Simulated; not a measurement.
**Ni3Sn2S2: Hubbard U from linear response**

Wanted: U for Ni in Ni3Sn2S2 without fitting to experiment, with its cost and its spread between recipes.

Method: functionals named at each step; plane waves, collinear spin, no spin–orbit coupling.

**1. Starting point**

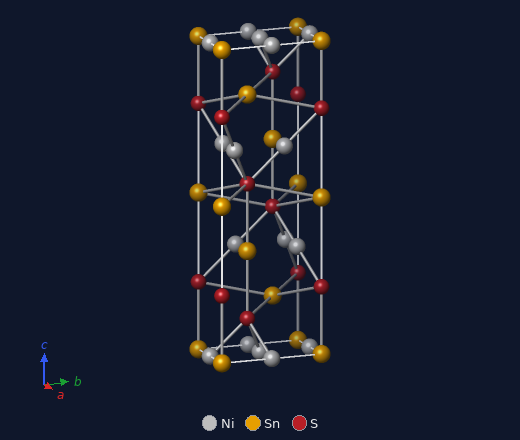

The starting structure, seen slightly off an axis (nickel light grey, tin orange, sulfur red). This picture shows the conventional cell, with its axes. Bonds to atoms that aren't drawn are left out. Some periodic images of atoms are drawn too.

**2. The magnetic state**

The response depends on the magnetic state, so a state is chosen first.

2 starts were run under PBE; the lowest per atom is taken, and its run is shown. Energies are taken at zero occupation width. All starts end non-magnetic.

File input.yaml:

```yaml
crystal:
  lattice:
    - [2.72972395, 1.576006857, 4.389535914]
    - [-2.72972395, 1.576006857, 4.389535914]
    - [0.0, -3.152013715, 4.389535914]
  atoms:
    - { symbol: Ni, position: [0.0, 0.5, 0.5], spin: 1.0 }
    - { symbol: Ni, position: [0.5, 0.0, 0.5], spin: 1.0 }
    - { symbol: Ni, position: [0.5, 0.5, 0.0], spin: 1.0 }
    - { symbol: Sn, position: [0.5, 0.5, 0.5] }
    - { symbol: Sn, position: [0.0, 0.0, 0.0] }
    - { symbol: S, position: [0.215, 0.215, 0.215] }
    - { symbol: S, position: [0.785, 0.785, 0.785] }
magnetization:
  spin_polarized: true
kpoints:
  mp_grid: { grid: [9, 9, 9] }
hamiltonian:
  xc: pbe
scf:
  occupations: { method: fermi_dirac, width: 0.09 }
output:
  eigenvalues: true
```

Command:

```bash
dft run input.yaml --threads 4 --pin off --max-ram 9216MiB --backend cpu --events-out ev --progress --plain --runs-dir out
```

Numbers of over 12 decimals in the logs are rounded to 6 here.

The program printed:

```text
Engine: dft, aarch64-unknown-linux-gnu
Pseudopotentials: kind: paw
Pseudopotential: Ni, paw, valence charge 18, recommended cutoff 420 eV (normal), Ni.paw
Pseudopotential: Sn, paw, valence charge 14, recommended cutoff 420 eV (normal), Sn.paw
Pseudopotential: S, paw, valence charge 6, recommended cutoff 420 eV (normal), S.paw
Functional definition: PBE
  parameter kappa = 0.804
  parameter beta = 0.066725
  exchange = pbe_x(kappa = kappa, mu = beta*pi^2/3)
  correlation = pbe_c(beta = beta)
Crystal: 7 atoms, lattice volume = 113.304 Å³
Basis set: ecut = 420 eV, 2193 PW (Γ)
Bands: 59, of which v1, the nominal top of the filled ones, is band 47 counted from 1 (46 counted from 0)
Symmetry: 12 space group operations
Space group: R-3m (ITA 166), of the structure as read, at distance tolerance 4.8e-5 Å
Magnetic group: BNS 166.97 (UNI 1327), of the structure as read, at distance tolerance 4.8e-5 Å
k-points: 85 of 729
Non-local potential: Ni, projectors of the file, l = 0: 3, l = 1: 2, l = 2: 3, l = 3: 1
Non-local potential: Sn, projectors of the file, l = 0: 2, l = 1: 2, l = 2: 2, l = 3: 2
Non-local potential: S, projectors of the file, l = 0: 2, l = 1: 2, l = 2: 2
PAW form: soft (Blöchl's): semilocal exchange-correlation on the pseudo side does not see the compensation charge
PAW one-centre angular grid: Ni, 590 points (default); XC on 64 Gauss nodes
PAW one-centre angular grid: Sn, 590 points (default); XC on 64 Gauss nodes
PAW one-centre angular grid: S, 110 points (default); XC on 64 Gauss nodes
[...]
SCF converged after 13 iterations
Magnetization: 0.0000 μB (47.0000 up, 47.0000 down)
Absolute magnetization: 0.0000 μB (∫|ρ↑−ρ↓|, with the PAW one-centre terms)
Spin contamination: 0.0000 ħ² per cell (⟨S²⟩ above its minimum at these occupations)
Per-site moments (μB) at R_I (Å): [(3.8917209564996005e-7, 0.914230), (3.891720955396855e-7, 0.914230), (3.891720955068944e-7, 0.914230), (3.6462183874877312e-9, 1.114575), (-9.15023577792496e-9, 1.126011), (1.394420552377991e-8, 0.914230), (1.3944205515998283e-8, 0.914230)]
Free energy (F): -31374.332058 eV
Harris-Foulkes:  -31374.332058 eV  (|F-HF|=1.35e-10)
Internal energy: -31374.231580 eV  (E = F + TS)
E sigma→0 (E₀):  -31374.281819 eV
Entropy (-TS):   -0.100478 eV (-14.354 meV/atom)
Fermi energy:    13.306948 eV
--- Per-component energies (eV) ---
  E_band       = -1151.180155
  E_kinetic    = 1443.852824
  E_local      = -15907.055216  (includes V_loc(G=0)·N_el)
  E_nonlocal   = 1913.092670
  E_hartree    = 7208.694541
  E_xc         = -1215.242856
  E_vxc        = -697.292874  (∫ρ·V_xc dr)
  E_paw        = -14376.142076  (= ΣΔE_a)
  E_vpaw       = -2321.167170  (= ΣTr[D̂ρ^β])
  E_aug_tail   = 0.001623  (compensation charges beyond the density's cutoff)
  E_ewald      = -10441.433089
  E_smearing   = -0.100478  (= −TS)
  E_closure    = 0.000000  (closes the sum)
  Σ components = -31374.332058   (vs F -31374.332058, Δ=0.00e0)
--- Band table (eV; the first three rows and the last of 170) ---
  k-point 0 ↑: bands = [... 43 lower, 11.9148, 11.9148, 12.5799, 12.8538, 12.9035, 12.9035, 13.3941, 16.4544, ... 8 higher]
  k-point 1 ↑: bands = [... 43 lower, 11.9493, 11.9674, 12.6270, 12.8778, 12.9551, 13.2171, 13.4882, 16.1384, ... 8 higher]
  k-point 2 ↑: bands = [... 43 lower, 11.9749, 12.0666, 12.7760, 12.8536, 13.1388, 13.6701, 14.1291, 15.6113, ... 8 higher]
  k-point 84 ↓: bands = [... 43 lower, 12.4227, 12.4770, 12.9362, 13.1347, 13.2409, 14.6571, 15.6692, 16.2986, ... 8 higher]
```

It took 27 s on 4 threads of Arm Neoverse V1, shared host; peak memory 0.97 GiB; 1.8 min of CPU time.

Reading the cycles: dr2 is the Hartree energy of the density residual (eV), the measure of convergence; HF is the Harris–Foulkes estimate of the energy, which meets the free energy F at convergence.

```
            start  atoms   final state  energy (meV an atom)
     parallel +++      7  non-magnetic                   0.0
uncompensated ++−      7  non-magnetic                   0.0
```

No atom keeps a moment above 0.05 μB.

Spin density of the uncompensated ++− start:

**3. PBE**

A run without U, to see what the plain functional makes of this start.

File input.yaml:

```yaml
crystal:
  lattice:
    - [2.72972395, 1.576006857, 4.389535914]
    - [-2.72972395, 1.576006857, 4.389535914]
    - [0.0, -3.152013715, 4.389535914]
  atoms:
    - { symbol: Ni, position: [0.0, 0.5, 0.5] }
    - { symbol: Ni, position: [0.5, 0.0, 0.5] }
    - { symbol: Ni, position: [0.5, 0.5, 0.0] }
    - { symbol: Sn, position: [0.5, 0.5, 0.5] }
    - { symbol: Sn, position: [0.0, 0.0, 0.0] }
    - { symbol: S, position: [0.215, 0.215, 0.215] }
    - { symbol: S, position: [0.785, 0.785, 0.785] }
kpoints:
  mp_grid: { grid: [9, 9, 9] }
hamiltonian:
  xc: pbe
scf:
  occupations: { method: fermi_dirac, width: 0.1 }
output:
  eigenvalues: true
```

The program printed:

```text
[...]
Crystal: 7 atoms, lattice volume = 113.304 Å³
Basis set: ecut = 420 eV, 2193 PW (Γ)
Bands: 57, of which v1, the nominal top of the filled ones, is band 47 counted from 1 (46 counted from 0)
Symmetry: 12 space group operations
[...]
k-points: 85 of 729
[...]
SCF iter   1: F=—  HF=-31374.343566 eV  |F-HF|=—  |Δ(HF+E_count)|=         —  Δρ=3.21e-3  dr2=4.67e-3  ethr=1.77e-3  ⟨swp⟩=7.2  Hψ=19146  notcnv=0  defer=38
[...]
SCF iter   7: F=-31374.343762 eV  HF=-31374.343762 eV  |F-HF|=1.03e-8  |Δ(HF+E_count)|=   6.51e-8  Δρ=4.43e-6  dr2=1.96e-8  ethr=1.06e-10  ⟨swp⟩=7.9  Hψ=13500  notcnv=0
SCF 1 converged in 7 iterations: F = -31374.343762 eV  dr2 = 1.96e-8
[...]
SCF converged after 7 iterations
Free energy (F): -31374.343762 eV
[...]
Internal energy: -31374.221366 eV  (E = F + TS)
E sigma→0 (E₀):  -31374.282564 eV
Entropy (-TS):   -0.122396 eV (-17.485 meV/atom)
Fermi energy:    13.313200 eV
[...]
--- Band table (eV; the first three rows and the last of 85) ---
  k-point 0: bands = [... 43 lower, 11.9124, 11.9124, 12.5771, 12.8520, 12.9016, 12.9016, 13.3928, 16.4549, ... 6 higher]
  k-point 1: bands = [... 43 lower, 11.9469, 11.9651, 12.6244, 12.8760, 12.9533, 13.2157, 13.4869, 16.1388, ... 6 higher]
  k-point 2: bands = [... 43 lower, 11.9724, 12.0646, 12.7735, 12.8519, 13.1372, 13.6692, 14.1284, 15.6114, ... 6 higher]
  k-point 84: bands = [... 43 lower, 12.4205, 12.4760, 12.9345, 13.1330, 13.2398, 14.6562, 15.6691, 16.2979, ... 6 higher]
```

The job ended after 7 s (4 threads; peak memory 0.67 GiB; 27 s of CPU time).

Numbers from this step:

* net moment: 0 μB
* final state: non-magnetic

**4. PBE, one cell**

The cheapest recipe shifts the site in the one cell.

Edit input.yaml of step 3 so:

```diff
@@ -14,5 +14,6 @@
 kpoints:
-  mp_grid: { grid: [9, 9, 9] }
+  mp_grid: { grid: [6, 6, 6] }
 hamiltonian:
   xc: pbe
+  hubbard: { sites: [{ species: Ni, l: d, u_eff: linear-response }] }
 scf:
```

The program printed:

```text
Ni: projections on atomic orbitals take those of the free atom [Ne] 3s2 3p6 3d8 4s2, of charge +0.00 (hamiltonian.pseudopotentials.projection_atoms); the dataset's partial waves leave at most 1.6e-6 of an orbital's norm unspanned inside its sphere
Sn: projections on atomic orbitals take those of the free atom [Kr] 4d10 5s2 5p2, of charge +0.00 (hamiltonian.pseudopotentials.projection_atoms); the dataset's partial waves leave at most 5.0e-6 of an orbital's norm unspanned inside its sphere
S: projections on atomic orbitals take those of the free atom [Ne] 3s2 3p4, of charge +0.00 (hamiltonian.pseudopotentials.projection_atoms); the dataset's partial waves leave at most 1.6e-7 of an orbital's norm unspanned inside its sphere
[...]
davidson cushion auto → off  (block headroom 10 ≥ Hubbard manifold empty extent 3; pin scf.eigensolver.cushion to override)
LR-U cycle 1: input U_eff = [0.000, 0.000, 0.000] eV
Crystal: 7 atoms, lattice volume = 113.304 Å³
Basis set: ecut = 420 eV, 2193 PW (Γ)
Bands: 57, of which v1, the nominal top of the filled ones, is band 47 counted from 1 (46 counted from 0)
Symmetry: 12 space group operations
[...]
k-points: 32 of 216
[...]
iter 1 solved again at ethr=5.94e-2 eV; its pass at ethr=1.00e-1 eV (dr2=5.58e1 eV) is discarded
[...]
SCF iter   9: F=—  HF=-31374.343102 eV  |F-HF|=—  |Δ(HF+E_count)|=   1.80e-3  Δρ=7.25e-4  dr2=3.63e-4  ethr=7.17e-7  ⟨swp⟩=4.2  Hψ=8631  notcnv=0  defer=2
eigensolver tolerance schedule: the retry pair's looser diagonalisation over-reported the residual by 0.86 of it (diagonalisation noise at 0.91 of the residual, at the tolerance the schedule requests for it); recorded, not acted on — ethr = c·dr2/N_el stays at c = 1.0e-1
SCF iter  10: F=—  HF=-31374.343061 eV  |F-HF|=—  |Δ(HF+E_count)|=   4.08e-5  Δρ=7.80e-5  dr2=1.51e-5  ethr=3.86e-7  ⟨swp⟩=3.1  Hψ=3531  notcnv=0  defer=2
[...]
SCF iter  17: F=-31374.343060 eV  HF=-31374.343060 eV  |F-HF|=2.18e-11  |Δ(HF+E_count)|=  3.64e-11  Δρ=5.72e-8  dr2=3.09e-12  ethr=2.14e-12 (applied; sched 1.00e-12)  ⟨swp⟩=2.0  Hψ=3370  notcnv=0
SCF 1 converged in 17 iterations: F = -31374.343060 eV  dr2 = 3.09e-12
[...]
Symmetry: 4 space group operations
k-points: 68 of 216
[...]
eigensolver tolerance schedule calibrated: the retry pair's looser diagonalisation under-reported the residual by θ = 0.29 (0.17/decade); ethr = c·dr2/N_el runs at the constant in force after the calibration composes with the one it found (an armed cap, an earlier calibration), c = 3.4e-2
[...]
SCF 2 converged in 13 iterations: F = -31374.231903 eV  dr2 = 4.24e-12
[...]
LR-U cycle 1: largest |computed − input| of the U and V asked for = 8.7261 eV
LR-U result after 1 cycle(s), on one cell, whose images are shifted too, at d_alpha = 0.0125 eV:
  orbit [0, 1, 2]: n₀ = 8.8932, χ₀ = -0.5090 eV⁻¹, χ = -0.0929 eV⁻¹, U = 8.726 eV (written back: yes)
Signs of the perturbation — each orbit's converged response is one sign's alone; on orbit [0, 1, 2], the minus sign is not solved: the plus sign's trace and free energy read its response alike
[...]
SCF 3 converged in 12 iterations: F = -31363.540641 eV  dr2 = 3.08e-8
[...]
SCF converged after 12 iterations
Free energy (F): -31363.540641 eV
[...]
Internal energy: -31363.468335 eV  (E = F + TS)
E sigma→0 (E₀):  -31363.504488 eV
Entropy (-TS):   -0.072306 eV (-10.329 meV/atom)
Fermi energy:    12.850147 eV
[...]
--- Band table (eV; the first three rows and the last of 32) ---
  k-point 0: bands = [... 43 lower, 10.7157, 10.7375, 10.7375, 11.7244, 11.9706, 11.9706, 13.0903, 16.2786, ... 6 higher]
  k-point 1: bands = [... 43 lower, 10.3857, 11.0101, 11.2669, 11.8796, 12.2724, 13.0313, 13.4578, 15.6765, ... 6 higher]
  k-point 2: bands = [... 43 lower, 10.4722, 11.6139, 11.6351, 12.0654, 13.1307, 13.3698, 14.9230, 15.3609, ... 6 higher]
  k-point 31: bands = [... 43 lower, 10.5041, 11.8912, 11.8912, 12.9060, 12.9060, 13.6117, 15.7898, 16.2297, ... 6 higher]
Occupation matrices written to <dir>
```

Run time: 22 s. Hardware: 4 threads; peak memory 0.88 GiB; 85 s of CPU time.

The response of each shell:

```
           site  electrons  χ₀ (1/eV)  χ (1/eV)  U (eV)
Ni1 and 2 alike      8.893    -0.5090  -0.09289    8.73
```

For Ni1 the on-site elements alone give 1/χ₀ − 1/χ = 8.80 eV, the inverses of the full matrices 8.62 eV, and the program reports 8.73 eV, after an interpolation towards a dense mesh that it makes on unshifted meshes and on single cells of several shells. The state, moments and gap printed next belong to the closing SCF at this U.

Read from the output:

* net moment: 0 μB
* final state: non-magnetic

U on Ni is 8.73 eV. All images of the site are shifted together here, so the value is not converged.

**5. PBE, q-mesh 2×2×2**

A mesh of wavevectors stands for a supercell in which the shifted site is farther from its images.

Edit input.yaml of step 4 so:

```diff
@@ -17,3 +17,5 @@
   xc: pbe
-  hubbard: { sites: [{ species: Ni, l: d, u_eff: linear-response }] }
+  hubbard:
+    sites: [{ species: Ni, l: d, u_eff: linear-response }]
+    lr: { qmesh: [2, 2, 2] }
 scf:
```

The program printed:

```text
[...]
LR-U cycle 1: input U_eff = [0.000, 0.000, 0.000] eV
Crystal: 7 atoms, lattice volume = 113.304 Å³
Basis set: ecut = 420 eV, 2193 PW (Γ)
Bands: 57, of which v1, the nominal top of the filled ones, is band 47 counted from 1 (46 counted from 0)
Symmetry: 12 space group operations
[...]
k-points: 32 of 216
[...]
SCF iter  17: F=-31374.343060 eV  HF=-31374.343060 eV  |F-HF|=2.18e-11  |Δ(HF+E_count)|=  3.64e-11  Δρ=5.72e-8  dr2=3.09e-12  ethr=2.14e-12 (applied; sched 1.00e-12)  ⟨swp⟩=2.0  Hψ=3370  notcnv=0
SCF 1 converged in 17 iterations: F = -31374.343060 eV  dr2 = 3.09e-12
[...]
LR-U reference ψ shed before the perturbed-orbit SCFs — 0.06 GiB of wavefunction and exchange-operator storage released
NSCF: frozen V_eff on 32 k-points
[...]
DFPT response loops at q = (0, 0, -0.5) (fractional): preconditioner auto → Kerker (q_TF=auto, 2.645 Å⁻¹) (partly filled bands, converged f_vac=0.000); β = 1.00, the filter's whole step (`scf.mixing.beta` (0.50) is not read by the response loops under this deck's `scf.mixing.preconditioner`; to damp them name `kerker` or `kerker_dos`, under which they read `scf.mixing.beta`, and type it under 1.00, their step now; both keys bind the ground state too); Broyden in place of MSR1
[...]
LR-U cycle 1: largest |computed − input| of the U and V asked for = 9.0854 eV
LR-U result after 1 cycle(s), on the 2×2×2 q mesh at shift [0, 0, 0]:
[...]
q = [0.0000, 0.0000, 0.0000], weight 0.1250: sites [0] shifted on 68 pairs of k-points with 57 bands, 8 passes, the loops' stops and last bands leave some 2.8e-5 eV⁻¹ in χ
  q = [0.0000, 0.0000, -0.5000], weight 0.3750: sites [0, 2] shifted on 112 pairs of k-points with 57 bands, 17 passes, the loops' stops and last bands leave some 2.3e-5 eV⁻¹ in χ
[...]
SCF 2 converged in 12 iterations: F = -31363.147380 eV  dr2 = 2.88e-8
[...]
SCF converged after 12 iterations
Free energy (F): -31363.147380 eV
[...]
Internal energy: -31363.075778 eV  (E = F + TS)
E sigma→0 (E₀):  -31363.111579 eV
Entropy (-TS):   -0.071603 eV (-10.229 meV/atom)
Fermi energy:    12.834176 eV
[...]
--- Band table (eV; the first three rows and the last of 32) ---
  k-point 0: bands = [... 43 lower, 10.7203, 10.7381, 10.7381, 11.6698, 11.9402, 11.9402, 13.0754, 16.2720, ... 6 higher]
  k-point 1: bands = [... 43 lower, 10.3404, 10.9949, 11.2318, 11.8392, 12.2481, 13.0119, 13.4477, 15.6693, ... 6 higher]
  k-point 2: bands = [... 43 lower, 10.4274, 11.5928, 11.5939, 12.0372, 13.1155, 13.3581, 14.9143, 15.3532, ... 6 higher]
  k-point 31: bands = [... 43 lower, 10.4053, 11.8496, 11.8496, 12.9061, 12.9061, 13.5907, 15.7838, 16.2211, ... 6 higher]
Occupation matrices written to <dir>
```

The job ended after 5.1 min (4 threads; peak memory 1.6 GiB).

Site by site:

```
           site  electrons  χ₀ (1/eV)  χ (1/eV)  U (eV)
Ni1 and 2 alike      8.893    -0.5968  -0.09288    9.09
```

For Ni1 the on-site elements alone give 1/χ₀ − 1/χ = 9.09 eV, the inverses of the full matrices 9.07 eV, and the program reports 9.09 eV, after an interpolation towards a dense mesh that it makes on unshifted meshes and on single cells of several shells. The state, moments and gap printed next belong to the closing SCF at this U.

Numbers from this step:

```yaml
net_moment: 0 μB
final_state: non-magnetic
```

U on Ni is 9.09 eV here against 8.73 eV (+4 %) in the run that differs in the way the response is sampled alone (PBE, one cell), at 14 times its CPU time.

**6. PBE, shifted q-mesh 2×2×2**

A mesh of wavevectors stands for a supercell in which the shifted site is farther from its images; shifted off q = 0, it leaves out the wavevector at which all images move together.

Edit input.yaml of step 5 so:

```diff
@@ -14,3 +14,3 @@
 kpoints:
-  mp_grid: { grid: [6, 6, 6] }
+  mp_grid: { grid: [8, 8, 8] }
 hamiltonian:
@@ -19,3 +19,3 @@
     sites: [{ species: Ni, l: d, u_eff: linear-response }]
-    lr: { qmesh: [2, 2, 2] }
+    lr: { qmesh: [2, 2, 2], qmesh_shift: [0.5, 0.5, 0.5] }
 scf:
```

The program printed:

```text
[...]
LR-U cycle 1: input U_eff = [0.000, 0.000, 0.000] eV
Crystal: 7 atoms, lattice volume = 113.304 Å³
Basis set: ecut = 420 eV, 2193 PW (Γ)
Bands: 57, of which v1, the nominal top of the filled ones, is band 47 counted from 1 (46 counted from 0)
Symmetry: 12 space group operations
[...]
k-points: 65 of 512
[...]
k-point 0: bands = [... 43 lower, 10.7198, 10.7364, 10.7364, 11.6557, 11.9343, 11.9343, 13.0748, 16.2706, ... 6 higher]
  k-point 1: bands = [... 43 lower, 10.3516, 10.8870, 11.0870, 11.8089, 12.1077, 12.6273, 13.2780, 15.8873, ... 6 higher]
  k-point 2: bands = [... 43 lower, 10.3591, 11.2709, 11.4436, 11.8872, 12.6230, 13.4192, 14.1319, 15.3308, ... 6 higher]
  k-point 64: bands = [... 43 lower, 10.3849, 11.8392, 11.8392, 12.9041, 12.9041, 13.5841, 15.7818, 16.2198, ... 6 higher]
Occupation matrices written to <dir>
[key lines of the parts left out:]
SCF converged after 11 iterations
Free energy (F): -31363.093800 eV
Fermi energy:    12.820219 eV
```

Run time: 12 min. Hardware: 4 threads; peak memory 5.7 GiB.

Site by site:

```
           site  electrons  χ₀ (1/eV)  χ (1/eV)  U (eV)
Ni1 and 2 alike      8.893    -0.6138  -0.09292    9.14
```

For Ni1 the on-site elements alone give 1/χ₀ − 1/χ = 9.13 eV, the inverses of the full matrices 9.14 eV, and the program reports 9.14 eV. The state, moments and gap printed next belong to the closing SCF at this U.

This step gave:

```yaml
net_moment: 0 μB
final_state: non-magnetic
```

U on Ni is 9.14 eV here against 9.09 eV (+0.6 %) in the run that differs in the way the response is sampled and in its k-mesh (PBE, q-mesh 2×2×2), at 2.3 times its CPU time. Only one of the two values carries the program's interpolation, which is part of the difference.

(Continued in part 2 of 2.)

[Logs and program files are shortened in this print: banners, set-up blocks, solver, clock and traceback lines can be left out without a mark of their own.]

[Logs are printed without paths, hosts, clocks, repeated set-up lines and the standing remarks that a program may print on its own settings, such as how far it seeks lower states.]

[Hosts, paths, dates, database ids (printed as entryN), source tags and the programs' standing remarks are cut or masked in the printed files.]

[Where a cell is said to come from a database of computed structures, the database is the Materials Project.]
